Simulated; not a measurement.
**CH₂BClO: trial inputs and their diagnosis**

Aim: try 3 inputs for CH₂BClO as typed, read how each ends, and find what has to change.

Program: an electronic-structure code, Gaussian basis. Level of theory: the settings change from run to run. These are calculated values, not measurements.

## 1. The molecule

The structure was relaxed beforehand with PBE0-D4 in a triple-zeta def2 set.

SMILES `O=CBCl`, 6 atoms, charge 0, spin multiplicity 1.

Atoms are counted from 1 here; the program's logs count them from 0.

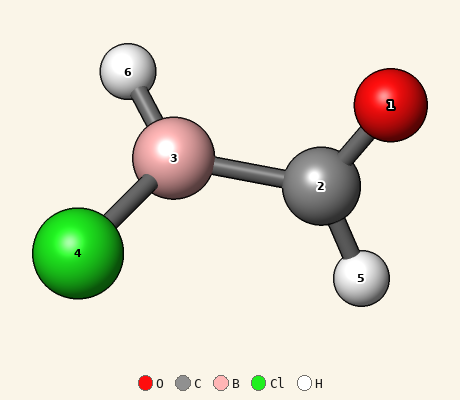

The geometry (oxygen red, carbon grey, boron pink, chlorine green, hydrogen white); atoms are numbered from 1 in the order of the file.

## 2. Try 1

in.yaml

```yaml
crystal:
  periodic: [false, false, false]
  atoms:
    - {symbol: O, position_ang: [0.026494, 0.829707, -0.256548]}
    - {symbol: C, position_ang: [-0.023506, 0.779707, -0.306548]}
    - {symbol: B, position_ang: [-0.097489, -0.651571, 0.364969]}
    - {symbol: Cl, position_ang: [0.517046, -1.998444, -0.535892]}
    - {symbol: H, position_ang: [-0.551848, 1.020449, -1.257255]}
    - {symbol: H, position_ang: [-0.494796, -0.817603, 1.473175]}
basis:
  gaussian: {orbitals: aug-cc-pVDZ}
hamiltonian: {xc: {name: r2SCAN50}}
output: {forces: true}
```

Started as:

```
$ dft run in.yaml --threads 2 --pin off --events-out ev --progress --plain --max-ram 4352MiB
```

The program printed (excerpt; [...] marks lines left out):

```text
Functional definition: r2SCAN50
  name "r2SCAN50"
  cite "Bursch, Neugebauer, Ehlert & Grimme, J. Chem. Phys. 156, 134105 (2022) doi:10.1063/5.0086040"
  cite "Furness, Kaplan, Ning, Perdew & Sun, J. Phys. Chem. Lett. 11, 8208 (2020) doi:10.1021/acs.jpclett.0c02405"
  cite "Furness, Kaplan, Ning, Perdew & Sun, J. Phys. Chem. Lett. 11, 9248 (2020) doi:10.1021/acs.jpclett.0c03077"
  parent r2scan
[...]
1111 factors; integrals over basis functions are off by at most 5.0e-4 eV
[...]
a density is far from that of the atoms, so the factors are made again for it
1183 factors; integrals over basis functions are off by at most 3.4e-4 eV
mean field -11189.92868812 eV, -411.2222944823 hartree, gradient 6.5e-5 eV, S^2 0.000000; 0 other end points of the search recorded, 0 dependent functions left out
[...]
reference -11189.92870772 eV, -411.2222952028 hartree; 19, 19 occupied and 95, 95 virtual orbitals, 1183 factors
Total energy: -11189.92870772 eV, -411.2222952028 hartree
Atom 0 at     0.026494     0.829707    -0.256548 Å, force 47357.711036 47403.058221 47316.977964 eV/Å
Atom 1 at    -0.023506     0.779707    -0.306548 Å, force -47341.040400 -47413.238013 -47286.597503 eV/Å
Atom 2 at    -0.097489    -0.651571     0.364969 Å, force    -0.517016     4.815911    -3.815491 eV/Å
Atom 3 at     0.517046    -1.998444    -0.535892 Å, force    -0.172190    -0.106861     0.351157 eV/Å
Atom 4 at    -0.551848     1.020449    -1.257255 Å, force   -15.126828     5.840825   -25.096099 eV/Å
Atom 5 at    -0.494796    -0.817603     1.473175 Å, force    -0.854602    -0.370083    -1.820028 eV/Å
Dipole moment:    -0.413544     0.337623    -0.101641 e Å
```

Run time: 6 s. Hardware: 2 threads of Intel Xeon Platinum 8375C at 2.90GHz, shared host.

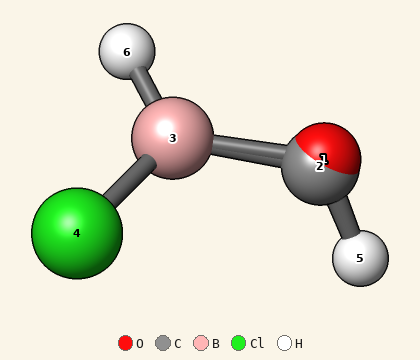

The geometry of this input.

Diagnosis: The run converged, but a converged run isn't a right one. One atom was put on top of another. The shortest distance is 0.09 Å (O1–C2), against 1.11 Å in the relaxed molecule. Its energy is no property of the relaxed molecule. Fix: restore the atom's position.

## 3. Try 2

in.yaml

```yaml
crystal:
  periodic: [false, false, false]
  atoms:
    - {symbol: O, position_ang: [0.484885, 1.122424, 0.150816]}
    - {symbol: C, position_ang: [-0.014103, 0.545795, -0.214584]}
    - {symbol: B, position_ang: [-0.068242, -0.456100, 0.255478]}
    - {symbol: Cl, position_ang: [0.310227, -1.199066, -0.321535]}
    - {symbol: H, position_ang: [-0.386293, 0.612269, -0.880079]}
    - {symbol: H, position_ang: [-0.296877, -0.572322, 1.031223]}
basis:
  gaussian: {orbitals: def2-SVPD}
magnetization: {spin_polarized: true, initial_magnetization: 0}
hamiltonian: {xc: {name: revPBE}, dispersion: d3bjatm}
```

Same command.

The program printed:

```text
Functional definition: revPBE
  name "revPBE"
  cite "Zhang & Yang, Phys. Rev. Lett. 80, 890 (1998) doi:10.1103/PhysRevLett.80.890"
  cite "Perdew, Burke & Ernzerhof, Phys. Rev. Lett. 77, 3865 (1996) doi:10.1103/PhysRevLett.77.3865"
  parameter kappa = 1.245
  parameter beta = 0.06672455060314922
  exchange = pbe_x(kappa = kappa, mu = beta*pi^2/3)
  correlation = pbe_c(beta = beta)
917 factors; their error is unknown
mean field evaluation 1: about -16217.4180 eV, gradient 8.0e1 eV
mean field evaluation 2: about -16064.6915 eV, gradient 1.9e2 eV
mean field evaluation 4: about -16241.3943 eV, gradient 3.4e1 eV
mean field evaluation 8: about -16245.8318 eV, gradient 4.3e-2 eV
mean field evaluation 16: about -16245.7973 eV, gradient 5.1e-5 eV
mean field -16245.79729426 eV, -597.0220387673 hartree, gradient 5.1e-5 eV, S^2 0.000000; 0 other end points of the search recorded, 0 dependent functions left out
reference -16245.79735639 eV, -597.0220410505 hartree; 19, 19 occupied and 87, 87 virtual orbitals, 917 factors
Total energy: -16246.09413849 eV, -597.0329475916 hartree
```

Wall time 1.4 s (2 threads of Intel Xeon Platinum 8375C at 2.90GHz, shared host).

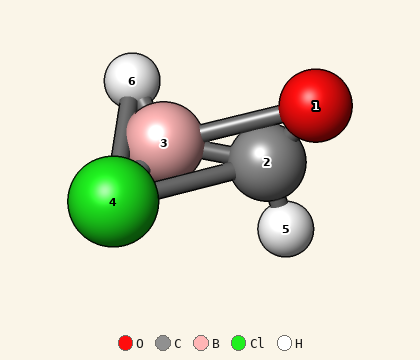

The geometry of this input.

**Diagnosis.** The run converged, but a converged run isn't a right one. The geometry is squeezed well below its size. The shortest distance is 0.77 Å (C2–H5), against 1.11 Å in the relaxed molecule. Its energy is no property of the relaxed molecule. Cure: use the relaxed coordinates.

## 4. Try 3

in.yaml

```yaml
crystal:
  periodic: [false, false, false]
  atoms:
    - {symbol: O, position_ang: [0.687511, 1.606151, 0.209504]}
    - {symbol: C, position_ang: [0.000595, 0.761459, -0.294786]}
    - {symbol: B, position_ang: [-0.106203, -0.678513, 0.430987]}
    - {symbol: Cl, position_ang: [0.568358, -1.996654, -0.542764]}
    - {symbol: H, position_ang: [-0.555102, 1.064342, -1.287939]}
    - {symbol: H, position_ang: [-0.466085, -0.835608, 1.427541]}
basis:
  gaussian: {orbitals: cc-pVDZ}
magnetization: {spin_polarized: true, initial_magnetization: 1}
hamiltonian: {xc: {name: wB97}, pseudopotentials: {relativity: none}}
accuracy: high
output: {forces: true}
```

Same command.

The program printed:

```text
Error: a molecule whose nuclei and cores have a total charge of 38 cannot have a net charge of 0 together with 1 unpaired electrons
```

Run time: 0.05 s. Hardware: 2 threads of Intel Xeon Platinum 8375C at 2.90GHz, shared host.

**Diagnosis.** Refused before any calculation. The number of unpaired electrons doesn't fit the electron count. Its coordinates are also moved off the relaxed structure. To mend it, make charge and initial_magnetization agree: an even electron count takes an even number of unpaired electrons.

## 5. Summary

| try | level | ended | cause | time |
| --- | --- | --- | --- | --- |
| 1 | r2SCAN50/aug-cc-pVDZ | converged | one atom was put on top of another | 6 s |
| 2 | revPBE/def2-SVPD | converged | the geometry is squeezed well below its size | 1.4 s |
| 3 | wB97/cc-pVDZ | refused | the number of unpaired electrons doesn't fit the electron count | 0.05 s |

**Reading.** 2 converged, 1 refused. A refusal costs next to no computing time. The dangerous case is the input that converges on a wrong geometry, charge, spin, basis or grid: often only a look at the input shows it.
